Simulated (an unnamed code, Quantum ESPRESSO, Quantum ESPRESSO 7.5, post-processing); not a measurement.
# Ca(111), 5 layers: capacitance across a vacuum gap

Wanted: the capacitance of Ca(111), 5 layers by the effective screening medium.

Program: Quantum ESPRESSO 7.5. Level of theory: plane-wave DFT, PBE, GBRV ultrasoft pseudopotentials (geometry by the unnamed code with PAW datasets; geometry under PBE). Results are calculated unless marked as measured.

**What experiment says.**

For Ca (polycrystalline sample, no single face), “Anisotropic work function of elemental crystals” (2019, arxiv:1902.07811) quotes earlier work: work function, loosely compared (polycrystalline sample, no single face) 2.87 eV.

Most raw output is cut from this account.

### 1. The structure

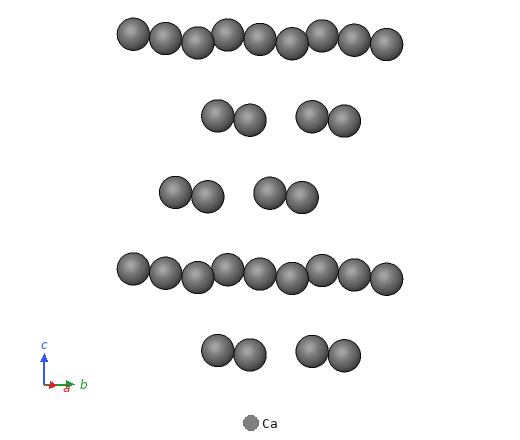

The starting structure, seen from the side, with the c axis up (calcium grey). 2×2×1 cells are drawn. Some periodic images of atoms are drawn too.

The cell holds 5 atoms: 5 Ca. Cell: a = 3.946 Å, b = 3.946 Å, c = 27.886 Å, α = 90.0°, β = 90.0°, γ = 60.0°. It derives from Ca. Vacuum lies along c.

### 2. Geometry from the unnamed code

The geometry comes first, from a plane-wave PAW code, so that the later runs on this slab share one structure.

Input file input.yaml:

```yaml
crystal:
  lattice:
    - [3.945655839, 0.0, 0.0]
    - [1.9728279195, 3.4170381912, 0.0]
    - [0.0, 0.0, 27.8864580083]
  atoms:
    - { symbol: Ca, position: [0.6666666667, 0.6666666667, 0.2689477451] }
    - { symbol: Ca, position: [0.0, 0.0, 0.3844738725] }
    - { symbol: Ca, position: [0.3333333333, 0.3333333333, 0.5] }
    - { symbol: Ca, position: [0.6666666667, 0.6666666667, 0.6155261275] }
    - { symbol: Ca, position: [0.0, 0.0, 0.7310522549] }
kpoints:
  mp_grid: { grid: [6, 6, 1] }
hamiltonian:
  xc: pbe
scf:
  occupations: { method: fermi_dirac, width: 0.1 }
  convergence: { dr2_threshold: 1.0e-08 }
efield:
  axis: 3
  dipole_correction: true
  ramp_position: 0.97
  ramp_width: 0.04
relax:
  f_tol: 0.01
  constraints: [{ sites: [0, 1, 2] }]
output:
  write_potential: true
  write_density: true
  volumetric_format: npy
```

On the command line:

```
$ dft run input.yaml --threads 4 --pin off --max-ram 8192MiB --backend cpu --events-out ev --progress --plain --runs-dir out
```

It took 7.8 s on 4 threads of Arm Neoverse V1, shared host; peak memory 0.6 GiB.

Relaxation path:

```csv
step,energy less that of the first step (eV),largest force component (eV/Å)
1,0.0000,0.0769
2,-0.0029,0.0466
3,-0.0045,0.0078
```

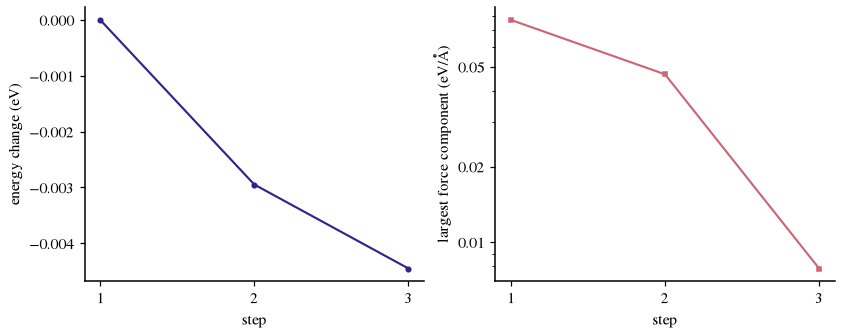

Energy and largest force along the relaxation.

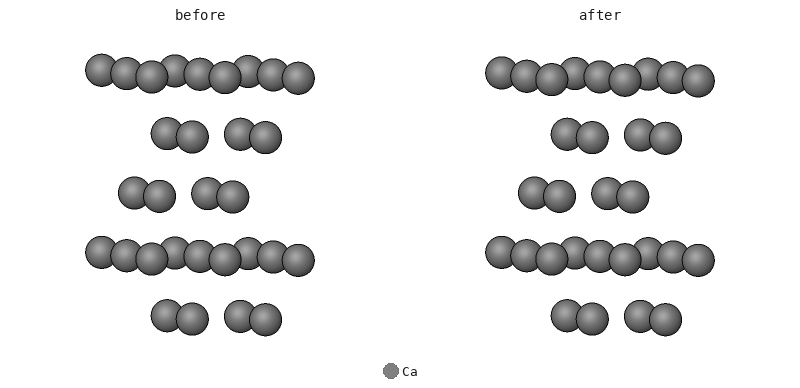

The structure before and after the relaxation, drawn at the same scale.

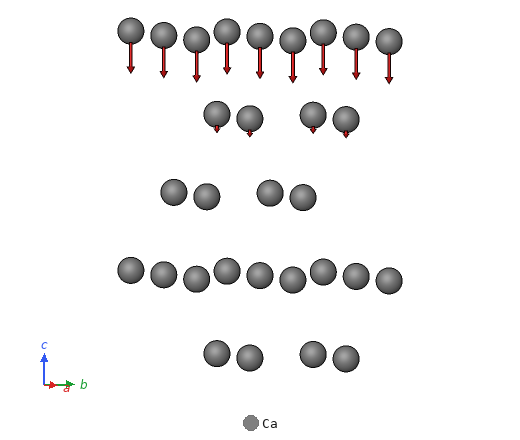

Displacements in the relaxation, exaggerated; the longest in the cell stands for 0.14 Å. 2×2×1 cells are drawn. Some periodic images of atoms are drawn too.

The atoms that moved most (Å):

```csv
atom,dx,dy,dz,length
Ca5,0.000,0.000,-0.140,0.140
Ca4,0.000,0.000,-0.035,0.035
```

Final coordinates:

```cif
data_structure
_symmetry_space_group_name_H-M 'P 1'
_symmetry_Int_Tables_number 1
_cell_length_a 3.9457
_cell_length_b 3.9457
_cell_length_c 27.8865
_cell_angle_alpha 90.000
_cell_angle_beta 90.000
_cell_angle_gamma 60.000
_cell_volume 375.98
loop_
_atom_site_label
_atom_site_type_symbol
_atom_site_fract_x
_atom_site_fract_y
_atom_site_fract_z
_atom_site_occupancy
Ca1 Ca 0.66667 0.66667 0.26895 1
Ca2 Ca 0.00000 0.00000 0.38447 1
Ca3 Ca 0.33333 0.33333 0.50000 1
Ca4 Ca 0.66667 0.66667 0.61426 1
Ca5 Ca 0.00000 0.00000 0.72602 1
```

 Held were the atoms numbered 1, 2 and 3; the forces quoted are those on the free ones.

This step gave:

```
free energy                     : -9083.6125 eV
energy at zero smearing         : -9083.4915 eV
smearing term TS                : 0.2421 eV
Fermi energy                    : 1.589 eV
symmetry operations             : 6
work function of the upper face : 2.979 eV
work function of the lower face : 3.016 eV
dipole along the normal         : 0.002693 e·Å
```

### 3. SCF with pw.x: charge -0.0404 e

ESM with bc3 puts vacuum below and a metal electrode at the cell's upper end, z = c/2, which holds the counter charge and sets the zero of potential. tot_charge counts missing electrons, so a negative value adds electrons. The energies and forces that the log prints for charged cells are not used here.

Level of this step: plane-wave DFT, PBE, GBRV ultrasoft pseudopotentials (Quantum ESPRESSO 7.5).

Input file q0.in:

```
&control
  prefix = 'q0'
  outdir = './out'
  pseudo_dir = './pseudo'
  calculation = 'scf'
  tprnfor = .true.
/
&system
  ibrav = 0
  nat = 5
  ntyp = 1
  ecutwfc = 40
  ecutrho = 200
  occupations = 'smearing'
  smearing = 'mv'
  degauss = 0.02
  assume_isolated = 'esm'
  esm_bc = 'bc3'
  tot_charge = -0.0404
/
&electrons
  conv_thr = 1e-08
  mixing_beta = 0.4
  electron_maxstep = 120
  mixing_mode = 'local-TF'
/
ATOMIC_SPECIES
  Ca  40.0780  ca_pbe_v1.uspp.F.UPF
CELL_PARAMETERS angstrom
  3.94565583902055 0.00000000000000 0.00000000000000
  1.97282791951028 3.41703819118220 0.00000000000000
  0.00000000000000 0.00000000000000 27.88645800830000
ATOMIC_POSITIONS crystal
  Ca  0.666666666667 0.666666666667 -0.210605955504
  Ca  0.000000000000 0.000000000000 -0.095079828104
  Ca  0.333333333333 0.333333333333 0.020446299396
  Ca  0.666666666667 0.666666666667 0.134705246001
  Ca  0.000000000000 -0.000000000000 0.246465654850
K_POINTS automatic
  6 6 1 0 0 0
```

On the command line:

```
$ OMP_NUM_THREADS=1 mpirun -n 4 pw.x -nk 2 -in q0.in > q0.out
```

Numbers from this step:

```
Fermi energy                                                   : -0.7015 eV
vacuum line at the lower end of the cell, over the Fermi level : 2.986 eV
slope of the potential above                                   : -0.5399 eV/Å
vacuum line at the upper end of the cell, over the Fermi level : 0.7022 eV
```

The potential energy, planar mean oscillates, so the rows of the table below give means over windows of 3.25 Å about each position, cut where the curve ends. Its maxima inside the range that stand out by 2 % of the span (Å: eV): -4.3: 1.63, -1.1: 1.69, 2.2: 1.61, 5.3: 1.44, 9.6: 2.67. Its minima: -5.9: -11.5, -2.7: -11.4, 0.6: -11.4, 3.7: -11.3, 6.9: -11.5.

Electrostatic potential energy of an electron; zero at the Fermi level. Potential energy, planar mean against z; means over each step:

```csv
z (Å),"potential energy, planar mean (eV)"
-12.31,2.99
-9.06,2.73
-5.81,-3.45
-2.56,-3.22
0.69,-3.21
3.94,-3.24
7.19,-3.37
10.44,2.35
13.69,1.24
```

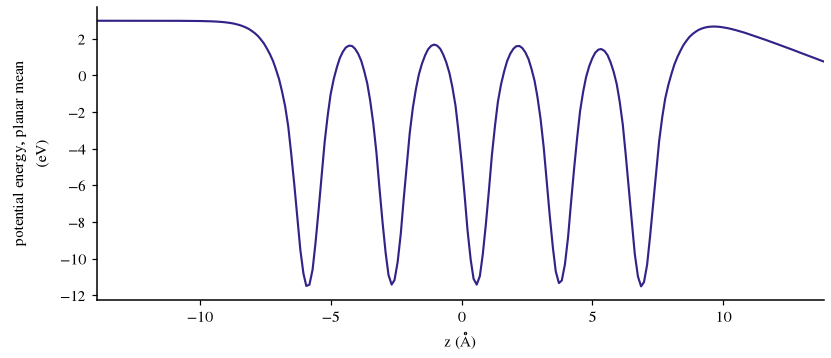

Potential energy, planar mean, plotted against z.

The run needed 52 iterations to bring the estimated error under 1e-08 Ry.

Inside the slab this potential holds the local part of the pseudopotentials, which can be repulsive at the nuclei; only its value in the vacuum has a meaning of its own.

Gauss's law asks for a slope of 180.95 q/A = -0.542 eV/Å in the gap; the run gives -0.540.

### 4. Ground state: charge -0.0202 e

The charge is stepped; where the run before has converged, its density is the start.

q1.in, as its differences from the input of step 3:

```diff
@@ -1,3 +1,3 @@
 &control
-  prefix = 'q0'
+  prefix = 'q1'
   outdir = './out'
@@ -18,3 +18,3 @@
   esm_bc = 'bc3'
-  tot_charge = -0.0404
+  tot_charge = -0.0202
 /
@@ -25,2 +25,3 @@
   mixing_mode = 'local-TF'
+  startingpot = 'file'
 /
```

On the command line:

```
$ cp -r out/q0.save out/q1.save
$ OMP_NUM_THREADS=1 mpirun -n 4 pw.x -nk 2 -in q1.in > q1.out
```

Numbers from this step:

```
Fermi energy                                                   : -1.776 eV
vacuum line at the lower end of the cell, over the Fermi level : 2.985 eV
slope of the potential above                                   : -0.2704 eV/Å
vacuum line at the upper end of the cell, over the Fermi level : 1.776 eV
```

The electrode's potential over the Fermi level goes from 0.702 to 1.776 eV, the far face's from 2.986 to 2.985 eV.

### 5. Self-consistent run

q2.in, as its differences from the input of step 4:

```diff
@@ -1,3 +1,3 @@
 &control
-  prefix = 'q1'
+  prefix = 'q2'
   outdir = './out'
@@ -18,3 +18,3 @@
   esm_bc = 'bc3'
-  tot_charge = -0.0202
+  tot_charge = 0.0
 /
```

On the command line:

```
$ cp -r out/q1.save out/q2.save
$ OMP_NUM_THREADS=1 mpirun -n 4 pw.x -nk 2 -in q2.in > q2.out
```

Hardware: 4 MPI ranks.

Numbers from this step:

```
Fermi energy                                                   : -2.951 eV
vacuum line at the lower end of the cell, over the Fermi level : 2.981 eV
slope of the potential above                                   : 2.22e-4 eV/Å
vacuum line at the upper end of the cell, over the Fermi level : 2.951 eV
```

The run needed 40 iterations to bring the estimated error under 1e-08 Ry.

The electrode's potential over the Fermi level goes from 1.776 to 2.951 eV, the far face's from 2.985 to 2.981 eV.

### 6. Ground state: charge 0.0202 e

q3.in, as its differences from the input of step 5:

```diff
@@ -1,3 +1,3 @@
 &control
-  prefix = 'q2'
+  prefix = 'q3'
   outdir = './out'
@@ -18,3 +18,3 @@
   esm_bc = 'bc3'
-  tot_charge = 0.0
+  tot_charge = 0.0202
 /
```

On the command line:

```
$ cp -r out/q2.save out/q3.save
$ OMP_NUM_THREADS=1 mpirun -n 4 pw.x -nk 2 -in q3.in > q3.out
```

Read from the output:

- Fermi energy: -4.192 eV
- vacuum line at the lower end of the cell, over the Fermi level: 2.992 eV
- slope of the potential above: 0.2711 eV/Å
- vacuum line at the upper end of the cell, over the Fermi level: 4.192 eV

The electrode's potential over the Fermi level goes from 2.951 to 4.192 eV, the far face's from 2.981 to 2.992 eV.

### 7. Ground state: charge 0.0404 e

q4.in, as its differences from the input of step 6:

```diff
@@ -1,3 +1,3 @@
 &control
-  prefix = 'q3'
+  prefix = 'q4'
   outdir = './out'
@@ -18,3 +18,3 @@
   esm_bc = 'bc3'
-  tot_charge = 0.0202
+  tot_charge = 0.0404
 /
```

On the command line:

```
$ cp -r out/q3.save out/q4.save
$ OMP_NUM_THREADS=1 mpirun -n 4 pw.x -nk 2 -in q4.in > q4.out
```

Hardware: 4 MPI ranks.

Read from the output:

- Fermi energy: -5.480 eV
- vacuum line at the lower end of the cell, over the Fermi level: 2.981 eV
- slope of the potential above: 0.5420 eV/Å
- vacuum line at the upper end of the cell, over the Fermi level: 5.480 eV

The electrode's potential over the Fermi level goes from 4.192 to 5.480 eV, the far face's from 2.992 to 2.981 eV.

### 8. Self-consistent run: charge 0.0809 e

q5.in, as its differences from the input of step 7:

```diff
@@ -1,3 +1,3 @@
 &control
-  prefix = 'q4'
+  prefix = 'q5'
   outdir = './out'
@@ -18,3 +18,3 @@
   esm_bc = 'bc3'
-  tot_charge = 0.0404
+  tot_charge = 0.0809
 /
```

On the command line:

```
$ cp -r out/q4.save out/q5.save
$ OMP_NUM_THREADS=1 mpirun -n 4 pw.x -nk 2 -in q5.in > q5.out
```

Numbers from this step:

- Fermi energy: -8.174 eV
- vacuum line at the lower end of the cell, over the Fermi level: 2.977 eV
- slope of the potential above: 1.085 eV/Å
- vacuum line at the upper end of the cell, over the Fermi level: 8.174 eV

The electrode's potential over the Fermi level goes from 5.480 to 8.174 eV, the far face's from 2.981 to 2.977 eV.

Gauss's law asks for a slope of 180.95 q/A = 1.086 eV/Å in the gap; the run gives 1.085.

Each curve counts from the Fermi level of its own run.

The potential energy (potential at -0.0404 e) oscillates, so the rows of the table below give means over windows of 3.25 Å about each position, cut where the curve ends. Its maxima inside the range that stand out by 2 % of the span (Å: eV): -4.3: 1.63, -1.1: 1.69, 2.2: 1.61, 5.3: 1.44, 9.6: 2.67. Its minima: -5.9: -11.5, -2.7: -11.4, 0.6: -11.4, 3.7: -11.3, 6.9: -11.5.

The runs together. The potential energy by z; means over each step:

```csv
z (Å),potential at -0.0404 e (eV),potential at -0.0202 e (eV),potential at 0 e (eV),potential at 0.0202 e (eV),potential at 0.0404 e (eV),potential at 0.0809 e (eV)
-12.31,2.99,2.98,2.98,2.99,2.98,2.98
-9.06,2.73,2.73,2.72,2.73,2.72,2.72
-5.81,-3.45,-3.45,-3.46,-3.45,-3.46,-3.46
-2.56,-3.22,-3.22,-3.22,-3.22,-3.23,-3.23
0.69,-3.21,-3.22,-3.22,-3.21,-3.22,-3.22
3.94,-3.24,-3.24,-3.24,-3.24,-3.24,-3.25
7.19,-3.37,-3.39,-3.40,-3.41,-3.43,-3.44
10.44,2.35,2.55,2.82,3.14,3.50,4.31
13.69,1.24,2.05,2.95,3.92,4.94,7.09
```

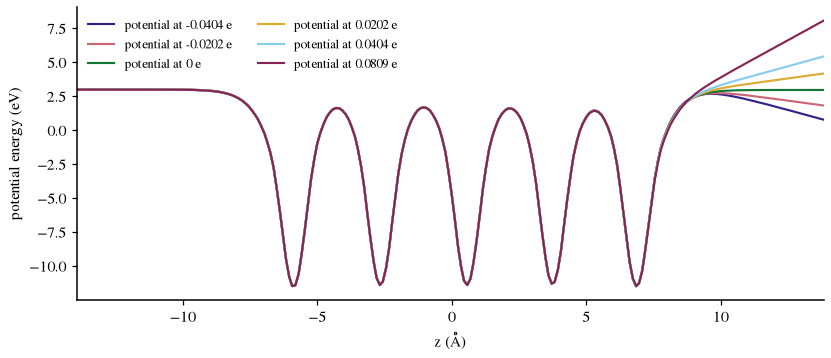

Potential energy, plotted against z.

### 9. Potential against charge, and the capacitance

This step gave:

| Item | Value |
| --- | --- |
| mean capacitance (straight-line fit) | 1.919 μF/cm² |
| effective gap ε₀/C | 4.613 Å |

The electrode's potential less the Fermi level by charge of the slab:

```csv
charge of the slab (1e13 e/cm²),electrode's potential less the Fermi level (eV)
-3.00,0.702
-1.50,1.78
0.00,2.95
1.50,4.19
3.00,5.48
6.00,8.17
```

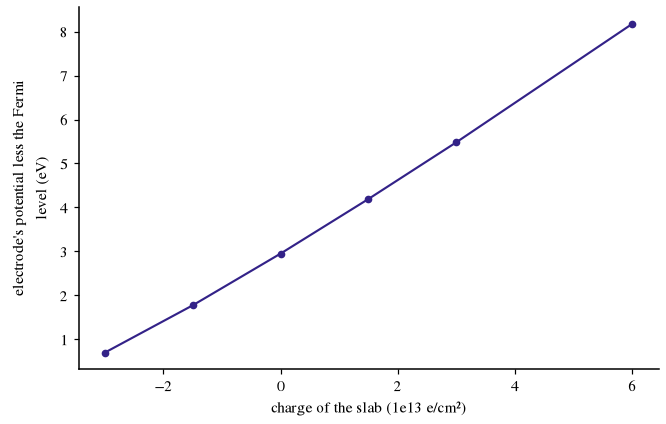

Electrode's potential less the Fermi level, plotted against charge of the slab.

The differential capacitance by charge of the slab:

```csv
charge of the slab (1e13 e/cm²),differential capacitance (μF/cm²)
-2.25,2.24
-0.75,2.04
0.75,1.94
2.25,1.86
4.50,1.79
```

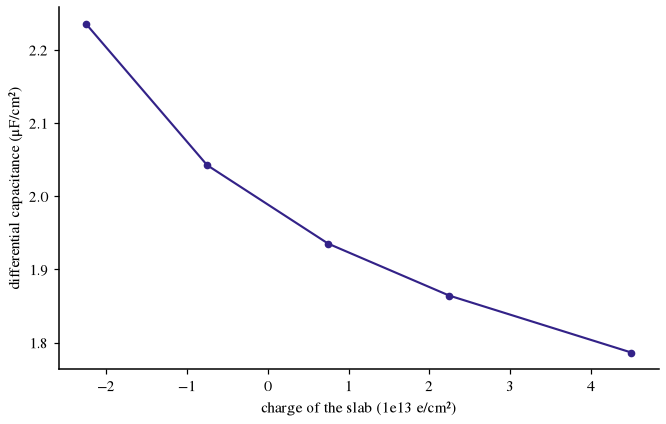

Differential capacitance against charge of the slab.

### 10. Ground state: constant Fermi level -3.0 eV

GC-SCF turns the question round: the Fermi level is set (gcscf_mu, against the electrode) and the charge is found.

mu0.in, as its differences from the input of step 8:

```diff
@@ -1,3 +1,3 @@
 &control
-  prefix = 'q5'
+  prefix = 'mu0'
   outdir = './out'
@@ -18,10 +18,14 @@
   esm_bc = 'bc3'
-  tot_charge = 0.0809
+  lgcscf = .true.
+  gcscf_mu = -3.0
+  gcscf_conv_thr = 0.001
 /
 &electrons
-  conv_thr = 1e-08
-  mixing_beta = 0.4
-  electron_maxstep = 120
-  mixing_mode = 'local-TF'
-  startingpot = 'file'
+  conv_thr = 1e-09
+  mixing_beta = 0.2
+  electron_maxstep = 160
+  mixing_mode = 'TF'
+  diagonalization = 'rmm-davidson'
+  diago_rmm_conv = .false.
+  diago_full_acc = .true.
 /
```

On the command line:

```
$ OMP_NUM_THREADS=1 mpirun -n 4 pw.x -nk 2 -in mu0.in > mu0.out
```

This step gave:

```
Fermi energy                                                   : -3.000 eV
charge found by GC-SCF                                         : 8.23e-4 e
vacuum line at the lower end of the cell, over the Fermi level : 2.981 eV
slope of the potential above                                   : 0.01126 eV/Å
vacuum line at the upper end of the cell, over the Fermi level : 3.000 eV
```

The potential energy, planar mean oscillates, so the rows of the table below give means over windows of 3.25 Å about each position, cut where the curve ends. Its maxima inside the range that stand out by 2 % of the span (Å: eV): -4.3: 1.62, -1.1: 1.68, 2.2: 1.60, 5.3: 1.42. Its minima: -5.9: -11.5, -2.7: -11.4, 0.6: -11.4, 3.7: -11.3, 6.9: -11.5.

Electrostatic potential energy of an electron; zero at the Fermi level. Potential energy, planar mean against z; means over each step:

```csv
z (Å),"potential energy, planar mean (eV)"
-12.31,2.98
-9.06,2.72
-5.81,-3.46
-2.56,-3.23
0.69,-3.22
3.94,-3.24
7.19,-3.40
10.44,2.83
13.69,2.99
```

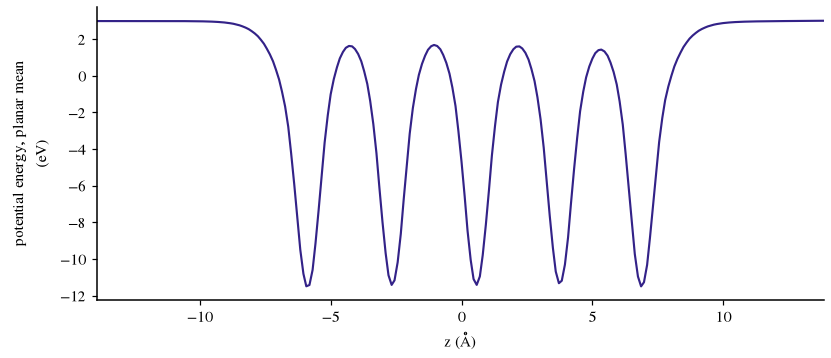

Potential energy, planar mean, plotted against z.

Gauss's law asks for a slope of 180.95 q/A = 0.011 eV/Å in the gap; the run gives 0.011.

[end of part 1 of 2]

[Logs are printed without paths, hosts, clocks, repeated set-up lines and the standing remarks that a program may print on its own settings, such as how far it seeks lower states.]

[Hosts, paths, dates, database ids (printed as entryN), source tags and the programs' standing remarks are cut or masked in the printed files.]

[Maps of the electrostatic potential energy from the unnamed code leave out the sawtooth potential of an applied field or a dipole correction, so their vacuum need not be flat; planar profiles and work functions include it.]
